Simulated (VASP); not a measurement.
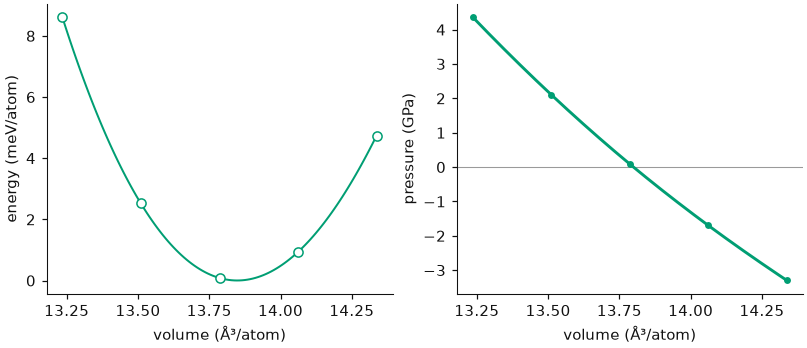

The picture above shows the energy and pressure against volume for CdF₂, space group Fm-3m (No. 225).

Starting cell:
```yaml
crystal:
  lattice:
    - [0.00000, 2.74481, 2.74481]
    - [2.74481, 0.00000, 2.74481]
    - [2.74481, 2.74481, 0.00000]
  atoms:
    - { symbol: Cd, position: [0.00000, 0.00000, 0.00000] }
    - { symbol: F, position: [0.75000, 0.75000, 0.75000] }
    - { symbol: F, position: [0.25000, 0.25000, 0.25000] }
```

Calculation (VASP 6.6.1): plane-wave DFT, no spin polarisation; energies at scaled volumes of the given cell, shape and fractions fixed, counted from the fit's minimum, third-order Birch-Murnaghan fit. Level: PBE.

k mesh 8×8×8; occupations Gaussian; smearing width 0.02 eV; potentials VASP PAW PBE potentials, recommended; wave cutoff 520 eV.

**Give the fitted equation-of-state parameters.**

A third-order Birch–Murnaghan fit gives V0 = 13.85 Å³/atom, B0 = 93.6 GPa and B′ = 4.4.

**How does the pressure vary with volume?**

It falls from 4.37 GPa at volume 13.23 Å³/atom to −3.30 GPa at 14.34 Å³/atom, and changes sign near 13.80 Å³/atom.

Run times: 6 timed runs behind this (PBE equation of state; inputs of 3 atoms) took 29 s to 2.7 min of wall time each (median 33 s), on one MPI rank of Intel Xeon Platinum 8259CL (Skylake/Cascade Lake). Launch command: `mpirun -np 1 vasp_std > vasp.out`. The hosts were shared, so the times are rough.
